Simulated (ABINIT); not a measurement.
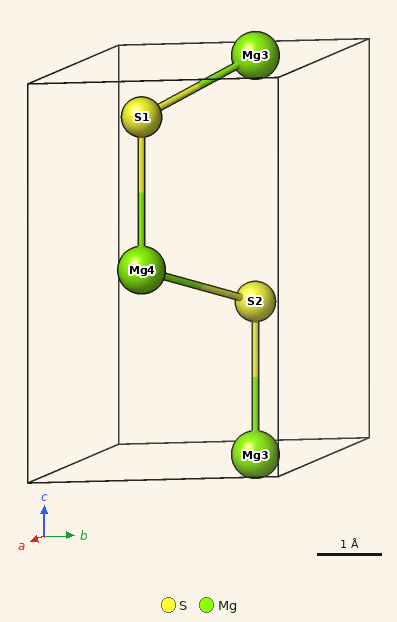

Figure 1. The structure as given in the input (ball-and-stick view of the cell of the calculation, seen slightly off an axis; atoms are numbered from 1 in the order of the input). An atom can appear more than once, as a periodic image.

**Berry calculation, with input and output: MgS**

The run: berry calculation of MgS (P6₃mc, 4 atoms in the cell). Method and program: Kohn-Sham DFT of a periodic cell, LDA, PseudoDojo NC SR LDA v0.4 stringent, no spin polarisation (ABINIT 10.8.3).

The structure derives from a Materials Project entry. The geometry was changed: volume scaled by 0.96.

Input
```
pp_dirpath "./"
pseudos "S.upf, Mg.upf"

acell 3.980093798 3.9800937981 6.3453606289 Angstrom
rprim
     1.0000000000     0.0000000000     0.0000000000
    -0.5000000000     0.8660254038     0.0000000000
     0.0000000000     0.0000000000     1.0000000000
ntypat 2
znucl 16 12
natom 4
typat 1 1 2 2
chkprim 0
chksymtnons 0
tolsym 1.0e-6
xred
            2/3            1/3   0.8792441500
            1/3            2/3   0.3792441500
            1/3            2/3   0.9957548500
            2/3            1/3   0.4957548500

ecut 38.0

kptopt 3
ngkpt 6 6 3
nshiftk 1
shiftk 0.0 0.0 0.0
istwfk *1

ixc 7

nband 16
occopt 1

nstep 80
diemac 6.0
nnsclo 2
tolvrs 1.0e-13

iomode 3
prteig 0
prtebands 0
prtwf 0
prtden 0

berryopt -1
rfdir 1 1 1
```

Run as:
```bash
abinit run.abi > log 2>&1
```

Output
```
.Version 10.8.3 of ABINIT
 Symmetries : space group P6_3 m c (#186); Bravais hP (primitive hexag.)
================================================================================
 Values of the parameters that define the memory need of the present run
     intxc =       0    ionmov =       0      iscf =       7    lmnmax =       6
     lnmax =       6     mgfft =      72  mpssoang =       3    mqgrid =    3328
     natom =       4  nloc_mem =       1    nspden =       1   nspinor =       1
    nsppol =       1      nsym =      12    n1xccc =    2501    ntypat =       2
    occopt =       1   xclevel =       1
       mpw =        6645          nfft =      145800          nkpt =         108
================================================================================
================================================================================

--------------------------------------------------------------------------------
------------- Echo of variables that govern the present computation ------------
--------------------------------------------------------------------------------
 -outvars: echo values of preprocessed input variables --------
            acell      7.5212872336E+00  7.5212872338E+00  1.1990993759E+01 Bohr
              amu      3.20660000E+01  2.43050000E+01
         berryopt          -1
          chkprim           0
      chksymtnons           0
           diemac      6.00000000E+00
             ecut      3.80000000E+01 Hartree
                       outvar_i_n : Printing only first  50 k-points.
              ixc           7
                       outvar_i_n : Printing only first  50 k-points.
           kptopt           3
         kptrlatt        6    0    0      0    6    0      0    0    3
          kptrlen      3.59729813E+01
            natom           4
            nband          16
            ngfft          45      45      72
             nkpt         108
           nnsclo           2
            nstep          80
             nsym          12
           ntypat           2
           prtden           0
        prtebands           0
           prteig           0
            prtwf           0
            rprim      1.0000000000E+00  0.0000000000E+00  0.0000000000E+00
                      -5.0000000000E-01  8.6602540380E-01  0.0000000000E+00
                       0.0000000000E+00  0.0000000000E+00  1.0000000000E+00
          spgroup         186
           tolsym      1.00000000E-06
           tolvrs      1.00000000E-13
            typat      1  1  2  2
                       outvars : Printing only first  50 k-points.
           xangst      1.9900468990E+00  1.1489541129E+00  5.5791212126E+00
                      -3.3333745904E-11  2.2979082258E+00  2.4064408982E+00
                      -3.3333745904E-11  2.2979082258E+00  6.3184236212E+00
                       1.9900468990E+00  1.1489541129E+00  3.1457433068E+00
            xcart      3.7606436168E+00  2.1712086046E+00  1.0543011115E+01
                      -6.2991650510E-11  4.3424172092E+00  4.5475142357E+00
                      -6.2991650510E-11  4.3424172092E+00  1.1940090192E+01
                       3.7606436168E+00  2.1712086046E+00  5.9445933122E+00
             xred      6.6666666667E-01  3.3333333333E-01  8.7924415000E-01
                       3.3333333333E-01  6.6666666667E-01  3.7924415000E-01
                       3.3333333333E-01  6.6666666667E-01  9.9575485000E-01
                       6.6666666667E-01  3.3333333333E-01  4.9575485000E-01
            znucl       16.00000   12.00000

================================================================================

 chkinp: Checking input parameters for consistency.

================================================================================
== DATASET  1 ==================================================================

--- !DatasetInfo
iteration_state: {dtset: 1, }
dimensions: {natom: 4, nkpt: 108, mband: 16, nsppol: 1, nspinor: 1, nspden: 1, mpw: 6645, }
cutoff_energies: {ecut:  38.0, pawecutdg:  -1.0, }
electrons: {nelect:   3.20000000E+01, charge:   0.00000000E+00, occopt:   1.00000000E+00, tsmear:   1.00000000E-02, }
meta: {optdriver: 0, ionmov: 0, optcell: 0, iscf: 7, paral_kgb: 0, }
...

 Exchange-correlation functional for the present dataset will be:
  LDA: Perdew-Wang 92 LSD fit to Ceperley-Alder data - ixc=7
  J.P.Perdew and Y.Wang, PRB 45, 13244 (1992)

 Real(R)+Recip(G) space primitive vectors, cartesian coordinates (Bohr,Bohr^-1):
 R(1)=  7.5212872  0.0000000  0.0000000  G(1)=  0.1329560  0.0767622  0.0000000
 R(2)= -3.7606436  6.5136258  0.0000000  G(2)=  0.0000000  0.1535243  0.0000000
 R(3)=  0.0000000  0.0000000 11.9909938  G(3)=  0.0000000  0.0000000  0.0833959
 Unit cell volume ucvol=  5.8744898E+02 bohr^3
 Angles (23,13,12)=  9.00000000E+01  9.00000000E+01  1.20000000E+02 degrees

 getcut: wavevector=  0.0000  0.0000  0.0000  ngfft=  45  45  72
         ecut(hartree)=     38.000   => boxcut(ratio)=   2.10816

--- Pseudopotential description ------------------------------------------------
- pspini: atom type   1  psp file is ./S.upf
  16.00000   6.00000  180309                  znucl, zion, pspdat
12 -1012 2 -1 1132                            pspcod,pspxc,lmax,lloc,mmax
     nproj     2     2     2

- pspini: atom type   2  psp file is ./Mg.upf
  12.00000  10.00000  180309                  znucl, zion, pspdat
12 -1012 1 -1 1510                            pspcod,pspxc,lmax,lloc,mmax
     nproj     2     2     0

   1.14444131E+03                                ecore*ucvol(ha*bohr**3)
--------------------------------------------------------------------------------

  initberry: for direction 1, nkstr =   6, nstr =     18
  initberry: for direction 2, nkstr =   6, nstr =     18
  initberry: for direction 3, nkstr =   3, nstr =     36

================================================================================

--- !BeginCycle
iteration_state: {dtset: 1, }
solver: {iscf: 7, nstep: 80, nline: 4, wfoptalg: 0, }
tolerances: {tolvrs: 1.00E-13, }
...

     iter   Etot(hartree)      deltaE(h)  residm     vres2
 ETOT  1  -140.63315379229    -1.406E+02 1.104E+00 2.860E+02
 ETOT  2  -140.88113996955    -2.480E-01 2.752E-05 3.788E+01
 ETOT  3  -140.88699678073    -5.857E-03 1.716E-08 3.994E-01
 ETOT  4  -140.88703711686    -4.034E-05 7.664E-11 1.454E-02
 ETOT  5  -140.88703973592    -2.619E-06 3.612E-12 2.588E-03
 ETOT  6  -140.88704029811    -5.622E-07 2.930E-13 3.928E-05
 ETOT  7  -140.88704029933    -1.222E-09 5.909E-15 8.623E-07
 ETOT  8  -140.88704029948    -1.486E-10 8.129E-17 2.727E-09
 ETOT  9  -140.88704029949    -6.906E-12 1.365E-17 2.184E-10
 ETOT 10  -140.88704029949     2.444E-12 2.942E-18 8.192E-12
 ETOT 11  -140.88704029948     3.411E-12 1.937E-20 3.382E-14

 At SCF step   11       vres2   =  3.38E-14 < tolvrs=  1.00E-13 =>converged.

 Computing the polarization (Berry phase) for reciprocal vector:
  0.16667  0.00000  0.00000 (in reduced coordinates)
  0.02216  0.01279  0.00000 (in cartesian coordinates - atomic units)
 Number of strings:    18
 Number of k points in string:    6

 Summary of the results
 Electronic Berry phase     5.702480989E-15
            Ionic phase    -3.552713679E-15
            Total phase     2.149767310E-15
    Remapping in [-1,1]     2.149767310E-15

           Polarization     2.383658872E-17 (a.u. of charge)/bohr^2
           Polarization     1.363804853E-15 C/m^2

 Computing the polarization (Berry phase) for reciprocal vector:
  0.00000  0.16667  0.00000 (in reduced coordinates)
  0.00000  0.02559  0.00000 (in cartesian coordinates - atomic units)
 Number of strings:    18
 Number of k points in string:    6

 Summary of the results
 Electronic Berry phase     6.732111102E-15
            Ionic phase    -8.881784197E-16
            Total phase     5.843932683E-15
    Remapping in [-1,1]     5.843932683E-15

           Polarization     6.479744074E-17 (a.u. of charge)/bohr^2
           Polarization     3.707370429E-15 C/m^2

 Computing the polarization (Berry phase) for reciprocal vector:
  0.00000  0.00000  0.33333 (in reduced coordinates)
  0.00000  0.00000  0.02780 (in cartesian coordinates - atomic units)
 Number of strings:    36
 Number of k points in string:    3

 Summary of the results
 Electronic Berry phase     1.875356277E-03
            Ionic phase     4.660268000E-01
            Total phase     4.679021563E-01
    Remapping in [-1,1]     4.679021563E-01

           Polarization     9.550806932E-03 (a.u. of charge)/bohr^2
           Polarization     5.464471867E-01 C/m^2

 Polarization in cartesian coordinates (a.u.):
 (the sum of the electronic and ionic Berry phase has been folded into [-1, 1])
     Electronic berry phase:        0.299139624E-16   0.746455502E-16   0.382797247E-04
     Ionic:                        -0.398006604E-16  -0.984810942E-17   0.951252721E-02
     Total:                        -0.988669803E-17   0.647974407E-16   0.955080693E-02

 Polarization in cartesian coordinates (C/m^2):
 (the sum of the electronic and ionic Berry phase has been folded into [-1, 1])
     Electronic berry phase:        0.171152037E-14   0.427082771E-14   0.219016550E-02
     Ionic:                        -0.227718548E-14  -0.563457279E-15   0.544257021E+00
     Total:                        -0.565665117E-15   0.370737043E-14   0.546447187E+00

 Cartesian components of stress tensor (hartree/bohr^3)
  sigma(1 1)= -2.16432237E-06  sigma(3 2)=  0.00000000E+00
  sigma(2 2)= -2.16432265E-06  sigma(3 1)=  0.00000000E+00
  sigma(3 3)=  1.07370373E-05  sigma(2 1)=  4.80739623E-14

--- !ResultsGS
iteration_state: {dtset: 1, }
comment   : Summary of ground state results
lattice_vectors:
- [  7.5212872,   0.0000000,   0.0000000, ]
- [ -3.7606436,   6.5136258,   0.0000000, ]
- [  0.0000000,   0.0000000,  11.9909938, ]
lattice_lengths: [   7.52129,    7.52129,   11.99099, ]
lattice_angles: [ 90.000,  90.000, 120.000, ] # degrees, (23, 13, 12)
lattice_volume:   5.8744898E+02
convergence: {deltae:  3.411E-12, res2:  3.382E-14, residm:  1.937E-20, diffor: null, }
etotal    :  -1.40887040E+02
entropy   :   0.00000000E+00
fermie    :   6.39744115E-02
cartesian_stress_tensor: # hartree/bohr^3
- [ -2.16432237E-06,   4.80739623E-14,   0.00000000E+00, ]
- [  4.80739623E-14,  -2.16432265E-06,   0.00000000E+00, ]
- [  0.00000000E+00,   0.00000000E+00,   1.07370373E-05, ]
pressure_GPa:  -6.2847E-02
xred      :
- [  6.6667E-01,   3.3333E-01,   8.7924E-01,  S]
- [  3.3333E-01,   6.6667E-01,   3.7924E-01,  S]
- [  3.3333E-01,   6.6667E-01,   9.9575E-01, Mg]
- [  6.6667E-01,   3.3333E-01,   4.9575E-01, Mg]
cartesian_forces: # hartree/bohr
- [  1.43201297E-28,   8.26773075E-29,  -9.27993097E-04, ]
- [  1.43201297E-28,   8.26773075E-29,  -9.27993097E-04, ]
- [ -1.43201297E-28,  -8.26773075E-29,   9.27993097E-04, ]
- [ -1.43201297E-28,  -8.26773075E-29,   9.27993097E-04, ]
force_length_stats: {min:   9.27993097E-04, max:   9.27993097E-04, mean:   9.27993097E-04, }
...

 Integrated electronic density in atomic spheres:
 ------------------------------------------------
 Atom  Sphere_radius  Integrated_density
    1        2.00000          3.98429897
    2        2.00000          3.98429897
    3        2.00000          8.34023005
    4        2.00000          8.34023005
================================================================================

 ----iterations are completed or convergence reached----

 Mean square residual over all n,k,spin=   55.423E-23; max=  19.371E-21
 reduced coordinates (array xred) for    4 atoms
       0.666666666667      0.333333333333      0.879244150000
       0.333333333333      0.666666666667      0.379244150000
       0.333333333333      0.666666666667      0.995754850000
       0.666666666667      0.333333333333      0.495754850000
 rms dE/dt=  6.4246E-03; max dE/dt=  1.1072E-02; dE/dt below (all hartree)
    1      -0.000000000000      0.000000000000      0.011071915734
    2      -0.000000000000      0.000000000000      0.011071915734
    3       0.000000000000      0.000000000000     -0.011183203142
    4       0.000000000000      0.000000000000     -0.011183203142

 cartesian coordinates (angstrom) at end:
    1      1.99004689898333     1.14895411288714     5.57912121260065
    2     -0.00000000003333     2.29790822577429     2.40644089815065
    3     -0.00000000003333     2.29790822577429     6.31842362122622
    4      1.99004689898333     1.14895411288714     3.14574330677622

 cartesian forces (hartree/bohr) at end:
    1      0.00000000000000     0.00000000000000    -0.00092799309731
    2      0.00000000000000     0.00000000000000    -0.00092799309731
    3     -0.00000000000000    -0.00000000000000     0.00092799309731
    4     -0.00000000000000    -0.00000000000000     0.00092799309731
 frms,max,avg= 5.3577706E-04 9.2799310E-04   0.000E+00  0.000E+00  4.640E-06 h/b

 cartesian forces (eV/Angstrom) at end:
    1      0.00000000000000     0.00000000000000    -0.04771932369962
    2      0.00000000000000     0.00000000000000    -0.04771932369962
    3     -0.00000000000000    -0.00000000000000     0.04771932369962
    4     -0.00000000000000    -0.00000000000000     0.04771932369962
 frms,max,avg= 2.7550764E-02 4.7719324E-02   0.000E+00  0.000E+00  2.386E-04 e/A
 length scales=  7.521287233644  7.521287233833 11.990993758739 bohr
              =  3.980093798000  3.980093798100  6.345360628900 angstroms
 Fermi (or HOMO) energy (hartree) =   0.06397   Average Vxc (hartree)=  -0.33468
 Eigenvalues (hartree) for nkpt= 108  k points:
 kpt#   1, nband= 16, wtk=  0.00926, kpt=  0.0000  0.0000  0.0000 (reduced coord)
  -2.62470   -2.62470   -1.42807   -1.42795   -1.42782   -1.42782   -1.42780   -1.42780
  -0.36039   -0.33026   -0.06285    0.04140    0.04140    0.05777    0.05777    0.06397
 prteigrs : prtvol=0 or 1, do not print more k-points.

--- !EnergyTerms
iteration_state     : {dtset: 1, }
comment             : Components of total free energy in Hartree
kinetic             :  7.55233438949581E+01
hartree             :  5.04448692328635E+01
xc                  : -2.18196303924828E+01
Ewald energy        : -6.81069972804568E+01
psp_core            :  1.94815437928069E+00
local_psp           : -1.45596091976433E+02
non_local_psp       : -3.32806881572131E+01
total_energy        : -1.40887040299484E+02
total_energy_eV     : -3.83373167064234E+03
band_energy         : -2.88996641264615E+01
...

 Cartesian components of stress tensor (hartree/bohr^3)
  sigma(1 1)= -2.16432237E-06  sigma(3 2)=  0.00000000E+00
  sigma(2 2)= -2.16432265E-06  sigma(3 1)=  0.00000000E+00
  sigma(3 3)=  1.07370373E-05  sigma(2 1)=  4.80739623E-14

-Cartesian components of stress tensor (GPa)         [Pressure= -6.2847E-02 GPa]
- sigma(1 1)= -6.36765624E-02  sigma(3 2)=  0.00000000E+00
- sigma(2 2)= -6.36765709E-02  sigma(3 1)=  0.00000000E+00
- sigma(3 3)=  3.15894543E-01  sigma(2 1)=  1.41438480E-09

== END DATASET(S) ==============================================================
================================================================================

 -outvars: echo values of variables after computation  --------
            acell      7.5212872336E+00  7.5212872338E+00  1.1990993759E+01 Bohr
           etotal     -1.4088704030E+02
            fcart      1.4320129731E-28  8.2677307546E-29 -9.2799309731E-04
                       1.4320129731E-28  8.2677307546E-29 -9.2799309731E-04
                      -1.4320129731E-28 -8.2677307546E-29  9.2799309731E-04
                      -1.4320129731E-28 -8.2677307546E-29  9.2799309731E-04
            rprim      1.0000000000E+00  0.0000000000E+00  0.0000000000E+00
                      -5.0000000000E-01  8.6602540380E-01  0.0000000000E+00
                       0.0000000000E+00  0.0000000000E+00  1.0000000000E+00
           strten     -2.1643223665E-06 -2.1643226521E-06  1.0737037266E-05
                       0.0000000000E+00  0.0000000000E+00  4.8073962288E-14
           xangst      1.9900468990E+00  1.1489541129E+00  5.5791212126E+00
                      -3.3333745904E-11  2.2979082258E+00  2.4064408982E+00
                      -3.3333745904E-11  2.2979082258E+00  6.3184236212E+00
                       1.9900468990E+00  1.1489541129E+00  3.1457433068E+00
             xred      6.6666666667E-01  3.3333333333E-01  8.7924415000E-01
                       3.3333333333E-01  6.6666666667E-01  3.7924415000E-01
                       3.3333333333E-01  6.6666666667E-01  9.9575485000E-01
                       6.6666666667E-01  3.3333333333E-01  4.9575485000E-01
 Calculation completed.
```

Key numbers

```tsv
quantity	value
outcome	converged
space group (tolerance 0.01 Å)	P6₃mc (186)
electrons treated	32
free energy	−3833.7317 eV
pressure	−0.06 GPa
largest force (length of the vector)	0.048 eV/Å
hardware	1 thread of Intel Xeon (Granite Rapids), 32 GiB of memory available, shared host
wall time	7.4 min
peak memory	0.29 GiB
```

Notes

Settings chosen away from the usual ones: nnsclo set to 2.
